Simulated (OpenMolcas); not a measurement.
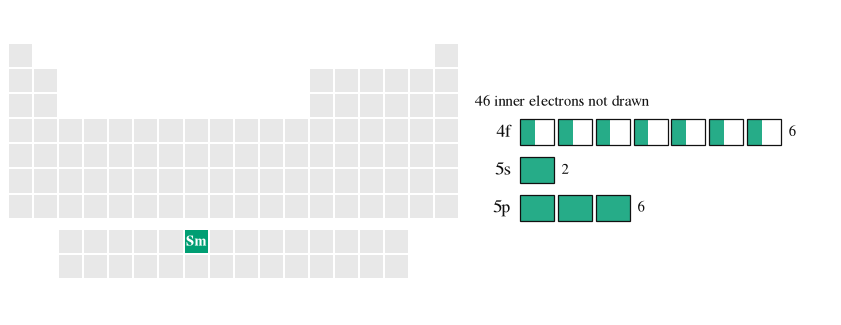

Left, the place of samarium in the periodic table; right, the outer shells of the leading configuration of the lowest level: a box for each of the 2l + 1 orbitals, shaded by the share of the shell that is filled, with the electron count at the right.

Sm²⁺: multiconfigurational calculation (part 1 of 2)

Sm²⁺, among 8 point charges of −1 e at 2.87 Å, cube (Oh), whose field is part of the energies. Computed at this level: state-averaged CASSCF, active space 6 electrons in the shell 4f, basis ANO-RCC-VTZP, DKH2 scalar Hamiltonian, spin-orbit coupling by RASSI with atomic mean-field integrals (OpenMolcas).

**The input**
```
&GATEWAY
Coord
1

Sm 0.0 0.0 0.0
Basis=ANO-RCC-VTZP
Group=XYZ
NoMove
AngMom=0.0 0.0 0.0
AMFI
XField
4 Angstrom 0
1.656995 1.656995 1.656995 -1.000000
1.656995 1.656995 -1.656995 -1.000000
1.656995 -1.656995 1.656995 -1.000000
1.656995 -1.656995 -1.656995 -1.000000
&SEWARD
&RASSCF
FileOrb=start.orb
Symmetry=1
Spin=7
nActEl=6 0 0
Inactive=15 12
Ras2=0 7
CIRoot=7 7 1
SDav=7
CIMx=300
Iter=120 100
PrWF=0.3
OrbListing=Nothing
MaxOrb=0
>>> COPY $Project.JobIph JOB001
&RASSCF
FileOrb=start.orb
Symmetry=1
Spin=5
nActEl=6 0 0
Inactive=15 12
Ras2=0 7
CIRoot=140 140 1
SDav=140
CIMx=300
Iter=120 100
PrWF=0.3
OrbListing=Nothing
MaxOrb=0
CIOnly
>>> COPY $Project.JobIph JOB002
&RASSCF
FileOrb=start.orb
Symmetry=1
Spin=3
nActEl=6 0 0
Inactive=15 12
Ras2=0 7
CIRoot=162 162 1
SDav=588
CIMx=300
Iter=120 100
PrWF=0.3
OrbListing=Nothing
MaxOrb=0
CIOnly
>>> COPY $Project.JobIph JOB003
&RASSCF
FileOrb=start.orb
Symmetry=1
Spin=1
nActEl=6 0 0
Inactive=15 12
Ras2=0 7
CIRoot=162 162 1
SDav=490
CIMx=300
Iter=120 100
PrWF=0.3
OrbListing=Nothing
MaxOrb=0
CIOnly
>>> COPY $Project.JobIph JOB004
&RASSI
NrOfJobIphs=3 7 86 75
1 2 3 4 5 6 7
1 2 3 4 5 6 7 8 9 10 11 12 13 14 15 16 17 18 19 20 21 22 23 24 25 26 27
28 29 30 31 32 33 34 35 36 37 38 39 40 41 42 43 44 45 46 47 48 49 50 51
52 53 54 55 56 57 58 59 60 61 62 63 64 65 66 67 68 69 70 71 72 73 74 75
76 77 78 79 80 81 82 83 84 85 86
1 2 3 4 5 6 7 8 9 10 11 12 13 14 15 16 17 18 19 20 21 22 23 24 25 26 27
28 29 30 31 32 33 34 35 36 37 38 39 40 41 42 43 44 45 46 47 48 49 50 51
52 53 54 55 56 57 58 59 60 61 62 63 64 65 66 67 68 69 70 71 72 73 74 75
IphNames
JOB001
JOB002
JOB003
EJob
SpinOrbit
DIPRint=1.0
SOCoupling=1000.0
Subsets=2
Property=9
'ANGMOM' 1 'ANGMOM' 2 'ANGMOM' 3 'MLTPL  1' 1 'MLTPL  1' 2 'MLTPL  1' 3
'AMFI' 1 'AMFI' 2 'AMFI' 3
SOProperty=3
'ANGMOM' 1 'ANGMOM' 2 'ANGMOM' 3
```

The file start.orb holds starting orbitals from an earlier step. A driver script formed the levels outside the program, from RASSI's spin-orbit matrix and the active-space energies, averaged over the components of each term or state.

Command:
```bash
OMP_NUM_THREADS=1 MOLCAS_MEM=2252 MOLCAS_PROJECT=a pymolcas a.inp > a.log  # once for each step of the input, in one work folder
```

**Output (extracts)**
```
--- SEWARD ---
Basis set label: SM.ANO-RCC...8S7P5D3F2G1H.

      Electronic valence basis set:
      ------------------
      Associated Effective Charge  62.000000 au
      Associated Actual Charge     62.000000 au
      Nuclear Model: Point charge

      Shell  nPrim  nBasis  Cartesian Spherical Contaminant
         s      25       8        X
         p      22       7        X
         d      15       5                 X
         f      11       3                 X
         g       4       2                 X
         h       2       1                 X
                  Relativistic Douglas-Kroll-Hess integrals:
                    - DKH order of Hamiltonian: 2
                    - DKH order of Properties : 0
                  Atomic mean-field integrals
--- RASSCF ---
Wave function specifications:
      -----------------------------

      Number of closed shell electrons          54
      Number of electrons in active shells       6
      Max number of holes in RAS1 space          0
      Max nr of electrons in RAS3 space          0
      Number of inactive orbitals               27
      Number of active orbitals                  7
      Number of secondary orbitals              70
      Spin quantum number                      3.0
      State symmetry                             1
Orbital specifications:
      -----------------------

      Symmetry species                           1   2
                                                ag  au
      Frozen orbitals                            0   0
      Inactive orbitals                         15  12
      Active orbitals                            0   7
      RAS1 orbitals                              0   0
      RAS2 orbitals                              0   7
      RAS3 orbitals                              0   0
      Secondary orbitals                        36  34
      Deleted orbitals                           0   0
      Number of basis functions                 51  53
      Number of CSFs                             7
      Number of root(s) required                 7
      Iter CI   SX   CI       RASSCF       Energy    max ROT     max BLB   max BLB  Level Ln srch  Step   QN
          iter iter root      energy       change     param      element    value   shift minimum  type update
 Nr of preliminary CI iterations:   1
      Total energies have been shifted. Add               -10000.00 au
        1   1   14    0  -420.82262161    0.00E+00  -2.96E-02   15  18 1 -6.82E-02*  0.52   0.00    SX    NO
        2   1   13    0  -420.82696895   -4.35E-03*  1.85E-02   14  28 1 -4.12E-02*  0.41   0.00    SX    NO
        3   1   13    0  -420.82843204   -1.46E-03* -1.57E-02   11  25 1  3.21E-02*  0.49   0.00    SX    NO
        4   1   13    0  -420.82942992   -9.98E-04* -1.18E-02   12  26 1 -2.52E-02*  0.43   0.00    SX    NO
        5   1   13    0  -420.82993161   -5.02E-04* -5.09E-03   12  26 1  1.96E-02*  0.48   0.56    LS   YES
        6   1   10    0  -420.83080121   -8.70E-04* -3.10E-04   10  23 2  7.00E-04*  0.46   1.03    QN   YES
        7   1    9    0  -420.83080349   -2.28E-06*  1.55E-04   10  20 2  3.67E-04*  0.46   1.29    QN   YES
        8   1    8    0  -420.83080376   -2.74E-07*  2.61E-05   12  22 2  6.79E-05   0.46   1.13    QN   YES
        9   1    5    0  -420.83080377   -7.95E-09   2.28E-06   15  18 1  5.15E-06   0.46   1.08    QN   YES
      Convergence after  9 iterations
       10   1    5    0  -420.83080377   -1.26E-10   2.28E-06   15  16 1 -1.47E-06   0.46   1.08    QN   YES
      Natural orbitals and occupation numbers for root  1
      sym 2:   1.000000  -0.000000   1.000000   1.000000   1.000000   1.000000   1.000000
      Natural orbitals and occupation numbers for root  2
      sym 2:   1.000000   1.000000   1.000000   1.000000   0.000000   1.000000   1.000000
      Natural orbitals and occupation numbers for root  3
      sym 2:  -0.000000   1.000000   1.000000   1.000000   1.000000   1.000000   1.000000
::    RASSCF root number  1 Total energy: -10420.83161577
::    RASSCF root number  2 Total energy: -10420.83084471
::    RASSCF root number  3 Total energy: -10420.83084471
::    RASSCF root number  4 Total energy: -10420.83084471
::    RASSCF root number  5 Total energy: -10420.83049216
::    RASSCF root number  6 Total energy: -10420.83049216
::    RASSCF root number  7 Total energy: -10420.83049216
--- RASSCF ---
Wave function specifications:
      -----------------------------

      Number of closed shell electrons          54
      Number of electrons in active shells       6
      Max number of holes in RAS1 space          0
      Max nr of electrons in RAS3 space          0
      Number of inactive orbitals               27
      Number of active orbitals                  7
      Number of secondary orbitals              70
      Spin quantum number                      2.0
      State symmetry                             1
Orbital specifications:
      -----------------------

      Symmetry species                           1   2
                                                ag  au
      Frozen orbitals                            0   0
      Inactive orbitals                         15  12
      Active orbitals                            0   7
      RAS1 orbitals                              0   0
      RAS2 orbitals                              0   7
      RAS3 orbitals                              0   0
      Secondary orbitals                        36  34
      Deleted orbitals                           0   0
      Number of basis functions                 51  53
      Number of CSFs                           140
      Number of root(s) required               140
      Iter CI   SX   CI       RASSCF       Energy    max ROT     max BLB   max BLB  Level Ln srch  Step   QN
          iter iter root      energy       change     param      element    value   shift minimum  type update
 Nr of preliminary CI iterations:   1
        1   1    0    0-10420.63094274    0.00E+00   0.00E+00   16  32 2 -1.82E-02*  0.00   0.00    SX    NO
      Natural orbitals and occupation numbers for root  1
      sym 2:   0.815912   0.805191   0.951682   0.951605   0.830517   0.820017   0.825075
      Natural orbitals and occupation numbers for root  2
      sym 2:   0.914097   0.805191   0.781514   0.781830   0.882383   0.909753   0.925230
      Natural orbitals and occupation numbers for root  3
      sym 2:   0.820994   0.913372   0.924756   0.781515   0.866374   0.912836   0.780154
::    RASSCF root number  1 Total energy: -10420.73245137
::    RASSCF root number  2 Total energy: -10420.73245137
::    RASSCF root number  3 Total energy: -10420.73224808
::    RASSCF root number  4 Total energy: -10420.73224808
::    RASSCF root number  5 Total energy: -10420.73224808
::    RASSCF root number  6 Total energy: -10420.71843076
::    RASSCF root number  7 Total energy: -10420.71841899
::    RASSCF root number  8 Total energy: -10420.71841899
::    RASSCF root number  9 Total energy: -10420.71841899
::    RASSCF root number 10 Total energy: -10420.71841275
::    RASSCF root number 11 Total energy: -10420.71841275
::    RASSCF root number 12 Total energy: -10420.71774086
::    RASSCF root number 13 Total energy: -10420.71774086
::    RASSCF root number 14 Total energy: -10420.71774086
::    RASSCF root number 15 Total energy: -10420.71763147
::    RASSCF root number 16 Total energy: -10420.71763147
::    RASSCF root number 17 Total energy: -10420.71763147
::    RASSCF root number 18 Total energy: -10420.71742099
::    RASSCF root number 19 Total energy: -10420.71742099
::    RASSCF root number 20 Total energy: -10420.71737679
::    RASSCF root number 21 Total energy: -10420.71737679
::    RASSCF root number 22 Total energy: -10420.71737679
::    RASSCF root number 23 Total energy: -10420.71301553
::    RASSCF root number 24 Total energy: -10420.71301553
::    RASSCF root number 25 Total energy: -10420.71301553
::    RASSCF root number 26 Total energy: -10420.71278273
::    RASSCF root number 27 Total energy: -10420.71278273
::    RASSCF root number 28 Total energy: -10420.71261328
::    RASSCF root number 29 Total energy: -10420.71261328
::    RASSCF root number 30 Total energy: -10420.71261328
--- RASSCF ---
Wave function specifications:
      -----------------------------

      Number of closed shell electrons          54
      Number of electrons in active shells       6
      Max number of holes in RAS1 space          0
      Max nr of electrons in RAS3 space          0
      Number of inactive orbitals               27
      Number of active orbitals                  7
      Number of secondary orbitals              70
      Spin quantum number                      1.0
      State symmetry                             1
Orbital specifications:
      -----------------------

      Symmetry species                           1   2
                                                ag  au
      Frozen orbitals                            0   0
      Inactive orbitals                         15  12
      Active orbitals                            0   7
      RAS1 orbitals                              0   0
      RAS2 orbitals                              0   7
      RAS3 orbitals                              0   0
      Secondary orbitals                        36  34
      Deleted orbitals                           0   0
      Number of basis functions                 51  53
      Number of CSFs                           588
      Number of root(s) required               162
      Iter CI   SX   CI       RASSCF       Energy    max ROT     max BLB   max BLB  Level Ln srch  Step   QN
          iter iter root      energy       change     param      element    value   shift minimum  type update
 Nr of preliminary CI iterations:   1
        1   1    0    0-10420.62466689    0.00E+00   0.00E+00   16  32 2 -1.95E-02*  0.00   0.00    SX    NO
      Natural orbitals and occupation numbers for root  1
      sym 2:   0.874263   0.827254   0.853129   0.848323   0.870893   0.868239   0.857899
      Natural orbitals and occupation numbers for root  2
      sym 2:   0.874508   0.826988   0.856914   0.851319   0.869205   0.869356   0.851710
      Natural orbitals and occupation numbers for root  3
      sym 2:   0.874243   0.827240   0.854144   0.856710   0.868739   0.870708   0.848216
::    RASSCF root number  1 Total energy: -10420.64903273
::    RASSCF root number  2 Total energy: -10420.64903273
::    RASSCF root number  3 Total energy: -10420.64903273
::    RASSCF root number  4 Total energy: -10420.64399446
::    RASSCF root number  5 Total energy: -10420.64399446
::    RASSCF root number  6 Total energy: -10420.64399446
::    RASSCF root number  7 Total energy: -10420.64396178
::    RASSCF root number  8 Total energy: -10420.64396178
::    RASSCF root number  9 Total energy: -10420.64393774
::    RASSCF root number 10 Total energy: -10420.64393774
::    RASSCF root number 11 Total energy: -10420.64393774
::    RASSCF root number 12 Total energy: -10420.64391617
::    RASSCF root number 13 Total energy: -10420.64391617
::    RASSCF root number 14 Total energy: -10420.64391617
::    RASSCF root number 15 Total energy: -10420.64391524
::    RASSCF root number 16 Total energy: -10420.64375697
::    RASSCF root number 17 Total energy: -10420.64375697
::    RASSCF root number 18 Total energy: -10420.64375697
::    RASSCF root number 19 Total energy: -10420.64374745
::    RASSCF root number 20 Total energy: -10420.64374745
::    RASSCF root number 21 Total energy: -10420.64355708
::    RASSCF root number 22 Total energy: -10420.64355708
::    RASSCF root number 23 Total energy: -10420.64355708
::    RASSCF root number 24 Total energy: -10420.64355274
::    RASSCF root number 25 Total energy: -10420.64355274
::    RASSCF root number 26 Total energy: -10420.64355274
::    RASSCF root number 27 Total energy: -10420.64024786
::    RASSCF root number 28 Total energy: -10420.64024786
::    RASSCF root number 29 Total energy: -10420.64024786
::    RASSCF root number 30 Total energy: -10420.64020725
--- RASSCF ---
Wave function specifications:
      -----------------------------

      Number of closed shell electrons          54
      Number of electrons in active shells       6
      Max number of holes in RAS1 space          0
      Max nr of electrons in RAS3 space          0
      Number of inactive orbitals               27
      Number of active orbitals                  7
      Number of secondary orbitals              70
      Spin quantum number                      0.0
      State symmetry                             1
Orbital specifications:
      -----------------------

      Symmetry species                           1   2
                                                ag  au
      Frozen orbitals                            0   0
      Inactive orbitals                         15  12
      Active orbitals                            0   7
      RAS1 orbitals                              0   0
      RAS2 orbitals                              0   7
      RAS3 orbitals                              0   0
      Secondary orbitals                        36  34
      Deleted orbitals                           0   0
      Number of basis functions                 51  53
      Number of CSFs                           490
      Number of root(s) required               162
      Iter CI   SX   CI       RASSCF       Energy    max ROT     max BLB   max BLB  Level Ln srch  Step   QN
          iter iter root      energy       change     param      element    value   shift minimum  type update
 Nr of preliminary CI iterations:   1
        1   1    0    0-10420.57759887    0.00E+00   0.00E+00   16  32 2 -2.39E-02*  0.00   0.00    SX    NO
      Natural orbitals and occupation numbers for root  1
      sym 2:   0.870770   0.830477   0.852404   0.852404   0.870770   0.870770   0.852404
      Natural orbitals and occupation numbers for root  2
      sym 2:   0.975340   0.433660   0.880106   0.880107   0.975340   0.975340   0.880107
      Natural orbitals and occupation numbers for root  3
      sym 2:   1.009929   0.380298   0.969541   0.889881   0.960187   1.002080   0.788084
::    RASSCF root number  1 Total energy: -10420.61136574
::    RASSCF root number  2 Total energy: -10420.60758733
::    RASSCF root number  3 Total energy: -10420.60758141
::    RASSCF root number  4 Total energy: -10420.60758141
::    RASSCF root number  5 Total energy: -10420.60758141
::    RASSCF root number  6 Total energy: -10420.60757555
::    RASSCF root number  7 Total energy: -10420.60757555
::    RASSCF root number  8 Total energy: -10420.60757555
::    RASSCF root number  9 Total energy: -10420.60756979
::    RASSCF root number 10 Total energy: -10420.60717829
::    RASSCF root number 11 Total energy: -10420.60717829
::    RASSCF root number 12 Total energy: -10420.60717829
::    RASSCF root number 13 Total energy: -10420.60715689
::    RASSCF root number 14 Total energy: -10420.60715689
::    RASSCF root number 15 Total energy: -10420.60710048
::    RASSCF root number 16 Total energy: -10420.60710048
::    RASSCF root number 17 Total energy: -10420.60710048
::    RASSCF root number 18 Total energy: -10420.60700331
::    RASSCF root number 19 Total energy: -10420.60700331
::    RASSCF root number 20 Total energy: -10420.60700331
::    RASSCF root number 21 Total energy: -10420.60689745
::    RASSCF root number 22 Total energy: -10420.60689745
::    RASSCF root number 23 Total energy: -10420.60688690
::    RASSCF root number 24 Total energy: -10420.60688690
::    RASSCF root number 25 Total energy: -10420.60688690
::    RASSCF root number 26 Total energy: -10420.60687134
::    RASSCF root number 27 Total energy: -10420.60214150
::    RASSCF root number 28 Total energy: -10420.60214150
::    RASSCF root number 29 Total energy: -10420.60214150
::    RASSCF root number 30 Total energy: -10420.60213685
```

(Continued in part 2.) Outcome of the run: converged.

Timing: the OpenMolcas run behind this took 1.8 min of wall time on one thread of Arm Neoverse V1. The host was shared with other jobs.
